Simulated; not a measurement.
**V_B-V_O (+1) in a 80-atom cell of GaBO3 (R-3c)**

How does the lattice of GaBO3 (R-3c) respond to V_B-V_O at charge +1, and which states lie at the filling edge? The model is a cell of 80 host atoms with 1 B and 1 O taken out.

Calculated with an electronic-structure code; plane-wave PAW DFT, PBEsol; relaxation and single points of a defect supercell at fixed charge in a uniform background.

## 1. Set-up

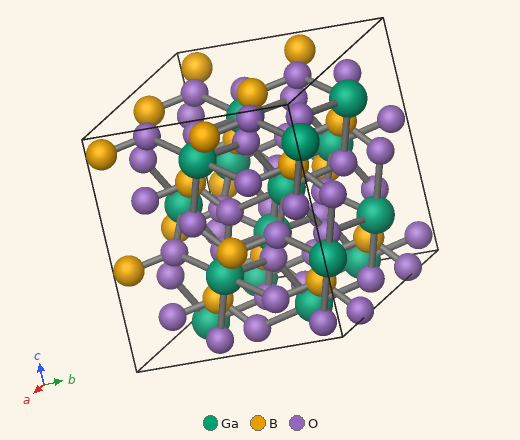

The starting structure, seen slightly off an axis (gallium teal, boron orange, oxygen purple). Some periodic images of atoms are drawn too.

The cell holds 78 atoms: 16 Ga, 15 B and 47 O. Its edges and angles: a = 10.832 Å, b = 10.832 Å, c = 10.832 Å, α = 50.1°, β = 50.1°, γ = 50.1°. It derives from GaBO3 (space group R-3c). Nearest the centre at fractional (0.625, 0.550, 0.200): O25 at 1.83 Å, O75 at 1.83 Å, Ga41 at 2.39 Å, Ga70 at 2.39 Å, O28 at 2.72 Å, O66 at 2.72 Å, O48 at 2.77 Å, O68 at 2.77 Å. The cell carries charge +1.

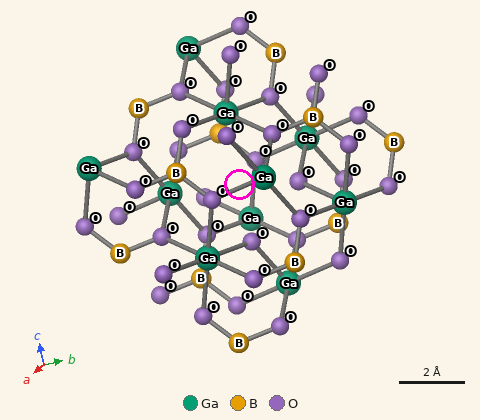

The atoms within 5 Å of the centre. A ring marks the centre wherever it is empty.

Coordinates:

```xyz
78
Lattice="4.5849 2.6471 9.4498 -4.5849 2.6471 9.4498 0.0000 -5.2942 9.4498" Properties=species:S:1:pos:R:3 pbc="T T T"
Ga    0.0000    0.0000    7.0874
Ga    0.0000    0.0000    0.0000
B     0.0000    0.0000    3.5437
B     0.0000    0.0000   10.6311
O     0.9120    1.3235    8.2686
O    -1.6022    0.1281    8.2686
O     0.6902   -1.4516    8.2686
O     1.6022   -0.1281    5.9062
O    -0.6902    1.4516    5.9062
O    -0.9120   -1.3235    5.9062
Ga    0.0000   -2.6471   11.8123
Ga    0.0000   -2.6471    4.7249
B     0.0000   -2.6471    8.2686
B     0.0000   -2.6471   15.3560
O     0.9120   -1.3235   12.9935
O    -1.6022   -2.5190   12.9935
O     0.6902   -4.0987   12.9935
O     1.6022   -2.7752   10.6311
O    -0.6902   -1.1955   10.6311
O    -0.9120   -3.9706   10.6311
Ga   -2.2925    1.3235   11.8123
Ga   -2.2925    1.3235    4.7249
B    -2.2925    1.3235    8.2686
B    -2.2925    1.3235   15.3560
O    -1.3804    2.6471   12.9935
O    -3.8947    1.4516   12.9935
O    -1.6022   -0.1281   12.9935
O    -0.6902    1.1955   10.6311
O    -2.9827    2.7752   10.6311
O    -3.2045    0.0000   10.6311
Ga   -2.2925   -1.3235   16.5372
Ga   -2.2925   -1.3235    9.4498
B    -2.2925   -1.3235   12.9935
B    -2.2925   -1.3235   20.0809
O    -1.3804    0.0000   17.7185
O    -3.8947   -1.1955   17.7185
O    -1.6022   -2.7752   17.7185
O    -0.6902   -1.4516   15.3560
O    -2.9827    0.1281   15.3560
O    -3.2045   -2.6471   15.3560
Ga    2.2925    1.3235   11.8123
Ga    2.2925    1.3235    4.7249
B     2.2925    1.3235    8.2686
B     2.2925    1.3235   15.3560
O     3.2045    2.6471   12.9935
O     2.9827   -0.1281   12.9935
O     3.8947    1.1955   10.6311
O     1.6022    2.7752   10.6311
O     1.3804    0.0000   10.6311
Ga    2.2925   -1.3235   16.5372
Ga    2.2925   -1.3235    9.4498
B     2.2925   -1.3235   12.9935
B     2.2925   -1.3235   20.0809
O     3.2045    0.0000   17.7185
O     0.6902   -1.1955   17.7185
O     2.9827   -2.7752   17.7185
O     3.8947   -1.4516   15.3560
O     1.6022    0.1281   15.3560
O     1.3804   -2.6471   15.3560
Ga    0.0000    2.6471   16.5372
Ga    0.0000    2.6471    9.4498
B     0.0000    2.6471   20.0809
O     0.9120    3.9706   17.7185
O    -1.6022    2.7752   17.7185
O     0.6902    1.1955   17.7185
O     1.6022    2.5190   15.3560
O    -0.6902    4.0987   15.3560
O    -0.9120    1.3235   15.3560
Ga    0.0000    0.0000   21.2622
Ga    0.0000    0.0000   14.1748
B     0.0000    0.0000   17.7185
B     0.0000    0.0000   24.8058
O     0.9120    1.3235   22.4434
O    -1.6022    0.1281   22.4434
O     0.6902   -1.4516   22.4434
O     1.6022   -0.1281   20.0809
O    -0.6902    1.4516   20.0809
O    -0.9120   -1.3235   20.0809
```

Known beforehand: the electronic dielectric constant, (3.90, 3.90, 3.48), and the static one, (10.39, 10.39, 11.08), computed on the host (DFPT, PBEsol).

The cell's shortest repeat is 9.2 Å.

Spin is on, and the cell's moment is fixed at 2 μB.

## 2. Relaxation, PBEsol

Each atom starts 0.05 Å or so off its site in a random direction: a symmetric start keeps its symmetry, and would miss off-centre moves and Jahn–Teller distortions. Forces are taken at one point at (¼, ¼, ¼). The cell holds 1 electron fewer than the neutral one, with a uniform background that keeps it neutral on the whole. The moment is locked at 2 μB to get this spin state; other moments, where tried, are runs of their own.

qp1_M2.relax/input.yaml

```yaml
crystal:
  lattice:
    - [2.29245231, 1.32354796, 4.72492267]
    - [-2.29245231, 1.32354796, 4.72492267]
    - [0.0, -2.64709591, 4.72492267]
  atoms:
    - { symbol: Ga, position: [0.5, 0.5, 0.5] }
    - { symbol: Ga, position: [0.0, 0.0, 0.0] }
    - { symbol: B, position: [0.25, 0.25, 0.25] }
    - { symbol: B, position: [0.75, 0.75, 0.75] }
    - { symbol: O, position: [0.94892307, 0.55107693, 0.25] }
    - { symbol: O, position: [0.25, 0.94892307, 0.55107693] }
    - { symbol: O, position: [0.55107693, 0.25, 0.94892307] }
    - { symbol: O, position: [0.75, 0.05107693, 0.44892307] }
    - { symbol: O, position: [0.44892307, 0.75, 0.05107693] }
    - { symbol: O, position: [0.05107693, 0.44892307, 0.75] }
  supercell: [2, 2, 2]
  defects: [{ vacancy: 62 }, { vacancy: 45 }]
total_charge: 1
basis:
  ecutwfc: 420
  xc_grid: 2
hamiltonian:
  xc: pbesol
kpoints:
  mp_grid: { grid: [1, 1, 1], shift: [0.25, 0.25, 0.25] }
magnetization:
  spin_polarized: true
  initial_magnetization: 2
  spin_locking: { lock_magnetization: hard }
scf:
  occupations: { method: fixed }
  max_iter: 60
output:
  forces: true
  charged_corrections:
    epsilon: [3.9, 3.9, 3.48]
    static_epsilon: [10.39, 10.39, 11.08]
    defect_position: [0.625, 0.549731, 0.200269]
relax:
  f_tol: 0.02
  max_steps: 80
  random_displacement: { amplitude: 0.05, seed: 6871 }
checkpoint:
  write: "../qp1_M2.relax.run"
  compress: false
  write_wavefunctions: true
  write_every: 100000
```

Launch:

```
dft run input.yaml --threads 4 --pin off --max-ram 14131MiB --backend cpu --events-out ev --progress --plain --runs-dir out
```

Numbers of over 12 decimals in the logs are rounded to 6 here.

The program printed:

```text
[... repeated set-up lines and file paths are left out, and long positions are rounded to six places ...]
Engine: dft, aarch64-unknown-linux-gnu
Pseudopotentials: kind: paw
Pseudopotential: Ga, paw, valence charge 13, recommended cutoff 420 eV (normal), Ga.paw
Pseudopotential: B, paw, valence charge 3, recommended cutoff 420 eV (normal), B.paw
Pseudopotential: O, paw, valence charge 6, recommended cutoff 420 eV (normal), O.paw
Functional definition: PBEsol
  exchange = pbesol_x
  correlation = pbesol_c
Crystal: 78 atoms, lattice volume = 688.139 Å³
Basis set: ecut = 420 eV, 13447 PW (Γ), exchange–correlation on 150×150×150 points (8 copies of the dense FFT grid, shifted against one another)
Bands: 346, of which v1, the nominal top of the filled ones, is band 267 counted from 1 (266 counted from 0)
Symmetry: 1 space group operations
k-points: 1
Non-local potential: Ga, projectors of the file, l = 0: 2, l = 1: 2, l = 2: 3, l = 3: 1
Non-local potential: B, projectors of the file, l = 0: 2, l = 1: 2, l = 2: 1
Non-local potential: O, projectors of the file, l = 0: 2, l = 1: 2, l = 2: 1
PAW form: soft (Blöchl's): semilocal exchange-correlation on the pseudo side does not see the compensation charge
PAW frozen core: Ga, regenerated for the run's functional, and the local potential with it (the file was generated under x = pbe(κ = 0.804, μ = 0.219515), c = pbe(β = 0.066725))
PAW frozen core: B, regenerated for the run's functional, and the local potential with it (the file was generated under x = pbe(κ = 0.804, μ = 0.219515), c = pbe(β = 0.066725))
PAW frozen core: O, regenerated for the run's functional, and the local potential with it (the file was generated under x = pbe(κ = 0.804, μ = 0.219515), c = pbe(β = 0.066725))
PAW one-centre angular grid: Ga, 590 points (default); XC on 64 Gauss nodes
PAW one-centre angular grid: B, 110 points (default); XC on 64 Gauss nodes
PAW one-centre angular grid: O, 110 points (default); XC on 64 Gauss nodes
Initial density: superposition of atomic densities (chi_scale 0.1, normalization cell, long waves kept (reshape's long-wave potential 0.11 eV rms))
Starting moments: Σ|m| = 2 μB on 78 of 78 sites
Initial wavefunctions: pseudopotential atomic-orbital guess
Functional: x = pbesol(κ = 0.804, μ = 0.123457), c = pbesol(β = 0.046)
SCF iter   1: F=—  HF=-88616.321217 eV  |F-HF|=—  |Δ(HF+E_count)|=         —  Δρ=7.25e-2 (↑6.44e-2 ↓7.25e-2)  dr2=6.99e1  dr2_m=1.88e0  M=2.000 μB ∫|m|=2.084 μB  β_m=0.30  ethr=3.10e-3  ⟨swp⟩=5.0  Hψ=1937  notcnv=0  defer=152
preconditioner: auto → Resta (q_TF=auto, 2.615 Å⁻¹)  ε∞=3.9  [insulator: Δε(μ)=0.115 eV  Ē_g=19.284 eV  n_scr=210 (ndim 8)  ℏωp=32.7 eV  f_vac=0.003  ε∞_Penn≈3.9]
spin=Collinear: Resta preconditioning applied to the charge; magnetization (m = ρ↑ − ρ↓) channel mixes plain (no charge-response kernel on spin).
SCF iter   2: F=—  HF=-88601.856365 eV  |F-HF|=—  |Δ(HF+E_count)|=    1.45e1  Δρ=5.31e-2 (↑4.18e-2 ↓5.31e-2)  dr2=3.60e1  dr2_m=1.80e0  M=2.000 μB ∫|m|=2.099 μB  β_m=0.46  ethr=3.10e-3  ⟨swp⟩=2.0  Hψ=1164  notcnv=0  defer=152
SCF iter   3: F=—  HF=-88596.868217 eV  |F-HF|=—  |Δ(HF+E_count)|=    4.99e0  Δρ=4.64e-2 (↑2.46e-2 ↓4.64e-2)  dr2=2.88e1  dr2_m=1.81e0  M=2.000 μB ∫|m|=2.129 μB  β_m=0.47  ethr=3.10e-3  ⟨swp⟩=2.5  Hψ=1200  notcnv=0  defer=151
SCF iter   4: F=—  HF=-88591.572984 eV  |F-HF|=—  |Δ(HF+E_count)|=    5.30e0  Δρ=2.36e-2 (↑8.21e-3 ↓2.36e-2)  dr2=6.20e0  dr2_m=7.83e-1  M=2.000 μB ∫|m|=2.141 μB  β_m=0.58  ethr=3.10e-3  ⟨swp⟩=2.5  Hψ=1001  notcnv=0  defer=153
SCF iter   5: F=—  HF=-88591.171390 eV  |F-HF|=—  |Δ(HF+E_count)|=   4.02e-1  Δρ=1.95e-2 (↑2.76e-3 ↓1.95e-2)  dr2=4.13e0  dr2_m=5.45e-1  M=2.000 μB ∫|m|=2.181 μB  β_m=0.54  ethr=1.16e-3  ⟨swp⟩=2.0  Hψ=1076  notcnv=0  defer=154
SCF iter   6: F=—  HF=-88591.012763 eV  |F-HF|=—  |Δ(HF+E_count)|=   1.59e-1  Δρ=9.65e-3 (↑1.75e-3 ↓9.65e-3)  dr2=8.87e-1  dr2_m=1.37e-1  M=2.000 μB ∫|m|=2.153 μB  β_m=0.75  ethr=7.73e-4  ⟨swp⟩=2.0  Hψ=633  notcnv=0  defer=152
SCF iter   7: F=—  HF=-88591.102578 eV  |F-HF|=—  |Δ(HF+E_count)|=   8.98e-2  Δρ=1.69e-2 (↑1.57e-3 ↓1.69e-2)  dr2=2.48e0  dr2_m=4.45e-1  M=2.000 μB ∫|m|=2.195 μB  β_m=0.58  ethr=1.66e-4  ⟨swp⟩=2.5  Hψ=994  notcnv=0  defer=154  recentre
SCF iter   8: F=—  HF=-88591.055335 eV  |F-HF|=—  |Δ(HF+E_count)|=   4.72e-2  Δρ=1.26e-2 (↑6.16e-4 ↓1.26e-2)  dr2=1.40e0  dr2_m=2.53e-1  M=2.000 μB ∫|m|=2.182 μB  β_m=0.79  ethr=1.66e-4  ⟨swp⟩=2.0  Hψ=858  notcnv=0  defer=154
SCF iter   9: F=—  HF=-88591.037672 eV  |F-HF|=—  |Δ(HF+E_count)|=   1.77e-2  Δρ=3.63e-3 (↑7.76e-4 ↓3.63e-3)  dr2=7.77e-2  dr2_m=2.19e-2  M=2.000 μB ∫|m|=2.157 μB  β_m=0.71  ethr=1.66e-4  ⟨swp⟩=1.5  Hψ=632  notcnv=0  defer=150
SCF iter  10: F=—  HF=-88591.054621 eV  |F-HF|=—  |Δ(HF+E_count)|=   1.69e-2  Δρ=1.35e-2 (↑6.38e-4 ↓1.35e-2)  dr2=1.58e0  dr2_m=2.80e-1  M=2.000 μB ∫|m|=2.184 μB  β_m=0.71  ethr=1.45e-5  ⟨swp⟩=2.5  Hψ=994  notcnv=0  defer=154
SCF iter  11: F=—  HF=-88591.038863 eV  |F-HF|=—  |Δ(HF+E_count)|=   1.58e-2  Δρ=5.88e-3 (↑2.14e-4 ↓5.88e-3)  dr2=2.69e-1  dr2_m=5.40e-2  M=2.000 μB ∫|m|=2.163 μB  β_m=0.85  ethr=1.45e-5  ⟨swp⟩=2.0  Hψ=772  notcnv=0  defer=154
SCF iter  12: F=—  HF=-88591.040771 eV  |F-HF|=—  |Δ(HF+E_count)|=   1.91e-3  Δρ=6.66e-3 (↑2.83e-4 ↓6.66e-3)  dr2=3.91e-1  dr2_m=6.87e-2  M=2.000 μB ∫|m|=2.166 μB  β_m=0.55  ethr=1.45e-5  ⟨swp⟩=2.0  Hψ=771  notcnv=0  defer=154
SCF iter  13: F=—  HF=-88591.039524 eV  |F-HF|=—  |Δ(HF+E_count)|=   1.25e-3  Δρ=5.19e-3 (↑7.75e-5 ↓5.19e-3)  dr2=2.20e-1  dr2_m=4.24e-2  M=2.000 μB ∫|m|=2.165 μB  β_m=0.42  ethr=1.45e-5  ⟨swp⟩=2.0  Hψ=771  notcnv=0  defer=152
SCF iter  14: F=—  HF=-88591.039650 eV  |F-HF|=—  |Δ(HF+E_count)|=   1.26e-4  Δρ=3.95e-3 (↑1.18e-4 ↓3.95e-3)  dr2=1.35e-1  dr2_m=2.43e-2  M=2.000 μB ∫|m|=2.164 μB  β_m=0.33  ethr=1.45e-5  ⟨swp⟩=2.0  Hψ=770  notcnv=0  defer=149
SCF iter  15: F=—  HF=-88591.038856 eV  |F-HF|=—  |Δ(HF+E_count)|=   7.94e-4  Δρ=6.36e-4 (↑4.65e-5 ↓6.36e-4)  dr2=1.16e-3  dr2_m=6.62e-4  M=2.000 μB ∫|m|=2.161 μB  β_m=0.20  ethr=1.45e-5  ⟨swp⟩=1.5  Hψ=545  notcnv=0  defer=148
SCF iter  16: F=—  HF=-88591.040223 eV  |F-HF|=—  |Δ(HF+E_count)|=   1.37e-3  Δρ=8.56e-4 (↑4.33e-5 ↓8.56e-4)  dr2=5.85e-3  dr2_m=1.17e-3  M=2.000 μB ∫|m|=2.162 μB  β_m=0.39  ethr=2.17e-7  ⟨swp⟩=2.0  Hψ=1101  notcnv=0  defer=148
SCF iter  17: F=—  HF=-88591.040211 eV  |F-HF|=—  |Δ(HF+E_count)|=   1.21e-5  Δρ=2.00e-4 (↑2.73e-5 ↓2.00e-4)  dr2=2.35e-4  dr2_m=5.82e-5  M=2.000 μB ∫|m|=2.162 μB  β_m=0.38  ethr=2.17e-7  ⟨swp⟩=2.0  Hψ=1066  notcnv=0  defer=150
[...]
SCF iter   5: F=—  HF=-88594.037962 eV  |F-HF|=—  |Δ(HF+E_count)|=   1.65e-4  Δρ=2.28e-4 (↑1.33e-4 ↓2.28e-4)  dr2=1.58e-4  dr2_m=1.16e-4  M=2.000 μB ∫|m|=2.152 μB  β_m=0.28  ethr=1.73e-7  ⟨swp⟩=2.0  Hψ=980  notcnv=0  defer=150
SCF iter   6: F=—  HF=-88594.038079 eV  |F-HF|=—  |Δ(HF+E_count)|=   1.17e-4  Δρ=9.70e-5 (↑3.55e-5 ↓9.70e-5)  dr2=3.92e-5  dr2_m=1.61e-5  M=2.000 μB ∫|m|=2.152 μB  β_m=0.34  ethr=2.95e-8  ⟨swp⟩=2.0  Hψ=989  notcnv=0  defer=150
SCF iter   7: F=—  HF=-88594.039177 eV  |F-HF|=—  |Δ(HF+E_count)|=   1.10e-3  Δρ=6.52e-5 (↑1.79e-5 ↓6.52e-5)  dr2=2.63e-5  dr2_m=6.82e-6  M=2.000 μB ∫|m|=2.152 μB  β_m=0.44  ethr=7.33e-9  ⟨swp⟩=2.0  Hψ=987  notcnv=0  defer=150
SCF iter   8: F=—  HF=-88594.039177 eV  |F-HF|=—  |Δ(HF+E_count)|=   5.15e-7  Δρ=2.93e-5 (↑6.85e-6 ↓2.93e-5)  dr2=3.90e-6  dr2_m=1.46e-6  M=2.000 μB ∫|m|=2.152 μB  β_m=0.72  ethr=4.93e-9  ⟨swp⟩=1.5  Hψ=757  notcnv=0  defer=150
SCF iter   9: F=—  HF=-88594.039177 eV  |F-HF|=—  |Δ(HF+E_count)|=   5.09e-7  Δρ=2.37e-5 (↑3.24e-6 ↓2.37e-5)  dr2=3.38e-6  dr2_m=8.59e-7  M=2.000 μB ∫|m|=2.152 μB  β_m=0.65  ethr=7.31e-10  ⟨swp⟩=2.0  Hψ=985  notcnv=0  defer=150
SCF iter  10: F=—  HF=-88594.039177 eV  |F-HF|=—  |Δ(HF+E_count)|=   6.95e-8  Δρ=1.43e-5 (↑1.21e-6 ↓1.43e-5)  dr2=5.02e-7  dr2_m=3.29e-7  M=2.000 μB ∫|m|=2.152 μB  β_m=0.83  ethr=6.32e-10  ⟨swp⟩=2.0  Hψ=758  notcnv=0  defer=150
SCF iter  11: F=—  HF=-88594.039177 eV  |F-HF|=—  |Δ(HF+E_count)|=   1.88e-7  Δρ=1.93e-5 (↑2.18e-6 ↓1.93e-5)  dr2=3.17e-6  dr2_m=5.67e-7  M=2.000 μB ∫|m|=2.152 μB  β_m=0.87  ethr=9.40e-11  ⟨swp⟩=2.0  Hψ=1014  notcnv=0  defer=150  recentre
SCF iter  12: F=—  HF=-88594.039177 eV  |F-HF|=—  |Δ(HF+E_count)|=   6.90e-8  Δρ=9.66e-6 (↑1.29e-6 ↓9.66e-6)  dr2=6.74e-7  dr2_m=1.42e-7  M=2.000 μB ∫|m|=2.152 μB  β_m=0.93  ethr=9.40e-11  ⟨swp⟩=2.0  Hψ=986  notcnv=0  defer=150
SCF iter  13: F=—  HF=-88594.039178 eV  |F-HF|=—  |Δ(HF+E_count)|=   2.18e-7  Δρ=3.43e-5 (↑3.53e-6 ↓3.43e-5)  dr2=1.06e-5  dr2_m=1.76e-6  M=2.000 μB ∫|m|=2.152 μB  β_m=0.57  ethr=9.40e-11  ⟨swp⟩=2.0  Hψ=1019  notcnv=0  defer=150  recentre
SCF iter  14: F=—  HF=-88594.039177 eV  |F-HF|=—  |Δ(HF+E_count)|=   2.18e-7  Δρ=3.67e-6 (↑3.43e-7 ↓3.67e-6)  dr2=1.14e-7  dr2_m=2.08e-8  M=2.000 μB ∫|m|=2.152 μB  β_m=0.60  ethr=9.40e-11  ⟨swp⟩=2.0  Hψ=996  notcnv=0  defer=150
SCF iter  15: F=-88594.039177 eV  HF=-88594.039177 eV  |F-HF|=7.22e-9  |Δ(HF+E_count)|=  7.28e-10  Δρ=1.06e-6 (↑1.33e-7 ↓1.06e-6)  dr2=9.57e-9  dr2_m=1.75e-9  M=2.000 μB ∫|m|=2.152 μB  ethr=1.87e-11  ⟨swp⟩=2.5  Hψ=1235  notcnv=0
SCF 6 converged in 15 iterations: F = -88594.039177 eV  dr2 = 9.57e-9
relax step   6: F+E_penalty+E_count = -88594.03917740 eV  Δ(F+E_penalty+E_count) = -8.493e-4 eV  max|allowed force component| = 1.665e-2 eV/Å  Δτ_max = 0.0117 Å  (15 SCF iters, accepted)
NSCF: frozen V_eff on 1 k-points
the band table was solved once a step of the walk had ended and its energy, with any forces and stress, was formed, with the checks that follow a solve (2894 applications of the Hamiltonian). They found nothing against the state; [...]
SCF converged after 15 iterations
Stability checked in part: among states of this total moment the steps that led to this state did not find it unstable. No probe was made; neither looks for a lower state of another moment (fixed_total_moment; see scf.lower_state_search)
Magnetization: 2.0000 μB (268.0000 up, 266.0000 down)
Absolute magnetization: 2.1506 μB (∫|ρ↑−ρ↓|, with the PAW one-centre terms)
Spin contamination: 0.0081 ħ² per cell (⟨S²⟩ above its minimum at these occupations)
Per-site moments (μB) at R_I (Å): [(9.779918861269518e-5, 0.816731), (-8.164286070232282e-5, 0.805853), (-0.0004787, 0.568522), [... 75 left out ...]
Free energy (F): -88594.039177 eV
Harris-Foulkes:  -88594.039177 eV  (|F-HF|=7.22e-9)
Internal energy: -88594.039177 eV  (E = F + TS)
E sigma→0 (E₀):  -88594.039177 eV
Fermi energy:    7.669401 (↑ 7.281454, ↓ 7.669401) eV
--- Per-component energies (eV) ---
  E_band       = -717.949545
  E_kinetic    = 10850.581238
  E_local      = -45018.040217  (includes V_loc(G=0)·N_el)
  E_nonlocal   = 9427.462686
  E_hartree    = 19244.547542
  E_xc         = -4942.029083
  E_vxc        = -5828.437667  (∫ρ·V_xc dr)
  E_paw        = -39692.854110  (= ΣΔE_a)
  E_vpaw       = -8638.727838  (= ΣTr[D̂ρ^β])
  E_aug_tail   = 0.115832  (compensation charges beyond the density's cutoff)
  E_ewald      = -38479.509906
  E_core_change = 15.686841  (= ΣΔE_core)
  E_smearing   = -0.000000  (= −TS)
  E_closure    = 0.000000  (closes the sum)
  E_deformation_potential = 16.736983  (in the stress; not in F)
  Σ components = -88594.039177   (vs F -88594.039177, Δ=0.00e0)
--- Forces (eV/Å), atoms counted from 1 ---
  atom   1  Ga     0.00779679    -0.00115550    -0.00429442
  atom   2  Ga     0.00352800     0.00708284    -0.00272315
  [... 22 atoms left out ...]
  atom  25  O     -0.01278092    -0.00655019    -0.01315073
  [... 1 atom left out ...]
  atom  27  O      0.00061629    -0.00104277     0.00054593
  atom  28  O      0.00045406    -0.00261112     0.00968965
  [... 12 atoms left out ...]
  atom  41  Ga     0.00780552    -0.00497346    -0.00180082
  [... 3 atoms left out ...]
  atom  45  O     -0.00628439     0.00133327     0.00074243
  [... 2 atoms left out ...]
  atom  48  O      0.00279189    -0.00023036    -0.00783721
  [... 17 atoms left out ...]
  atom  66  O     -0.00291038    -0.00144020    -0.01001391
  [... 1 atom left out ...]
  atom  68  O     -0.00377822    -0.00343278    -0.00127279
  [... 1 atom left out ...]
  atom  70  Ga     0.00181110    -0.00484528    -0.00116301
  [... 4 atoms left out ...]
  atom  75  O     -0.00222800    -0.00428457     0.01325194
  [... 3 atoms left out ...]
  max |Σ_I F_I| component: 2.67e-5 eV/Å
--- Charged-cell corrections in eV (Makov–Payne, q = +1.000 e, ε = [10.390, 10.390, 11.080]) ---
  F (periodic)     = -88594.039177  (uncorrected; the corrections below are reported, never added to it)
  E_corr1          = +0.220341  (monopole, q²α_M/2ε̄L, of the cell on which ε is isotropic)
  F Makov-Payne    = -88593.818837  (F + E_corr1; no measured alignment; for a localised charge, not one spread in a band: unchecked)
  no potential alignment in this run, which stands beside a crystal: run the host's input off dft write-host-input, and read the two finished runs by dft place-levels (neither reads a slab, a wire or a sheet, whose cell leaves a vacuum)
--- Band table (eV) ---
  k-point 0 ↑: bands = ["-12.5760", "-12.2490", "-11.7934", "-11.7237", [... 338 left out ...] "20.0076", "20.0786", "20.1380", "20.3129"]
  k-point 0 ↓: bands = ["-12.5613", "-12.2340", "-11.7875", "-11.7197", [... 338 left out ...] "20.0304", "20.1145", "20.1616", "20.3288"]
--- Relaxed structure (6 steps of the walk, 6 accepted, 0 SCFs on fresh bases) ---
  F+E_penalty+E_count = -88594.03917740 eV   max|allowed force component| = 1.665e-2 eV/Å
  atoms:
    - { symbol: Ga, position: [0.248386, 0.249527, 0.253125] }
    - { symbol: Ga, position: [0.002644, -0.003732, -0.003076] }
    [... 22 atoms left out ...]
    - { symbol: O, position: [0.474006, 0.780020, 0.125281] }
    [... 1 atom left out ...]
    - { symbol: O, position: [0.281181, 0.625583, 0.472139] }
    - { symbol: O, position: [0.385137, 0.523245, 0.224624] }
    [... 12 atoms left out ...]
    - { symbol: Ga, position: [0.765548, 0.225028, 0.242560] }
    [... 3 atoms left out ...]
    - { symbol: O, position: [0.969373, 0.277621, 0.124439] }
    [... 2 atoms left out ...]
    - { symbol: O, position: [0.727229, 0.377449, 0.026652] }
    [... 17 atoms left out ...]
    - { symbol: O, position: [0.865239, 0.525491, 0.226699] }
    [... 1 atom left out ...]
    - { symbol: O, position: [0.523038, 0.723422, 0.371913] }
    [... 1 atom left out ...]
    - { symbol: Ga, position: [0.484854, 0.507287, 0.525095] }
    [... 4 atoms left out ...]
    - { symbol: O, position: [0.777547, 0.623726, 0.969428] }
    [... 3 atoms left out ...]
```

Run time: 4 min. Hardware: 4 threads of Arm Neoverse V1, shared host; peak memory 3 GiB.

(Continued in part 2 of 2.)

[Logs are printed without paths, hosts, clocks, repeated set-up lines and the standing remarks that a program may print on its own settings, such as how far it seeks lower states.]

[Hosts, paths, dates, database ids (printed as entryN), source tags and the programs' standing remarks are cut or masked in the printed files.]

[A defect's name tells the site on which it was built; relaxed atoms can leave that site.]

[For some hosts the program warned that the k-mesh of the response run may be too coarse for force constants and the static dielectric constant; such warnings are not shown here.]
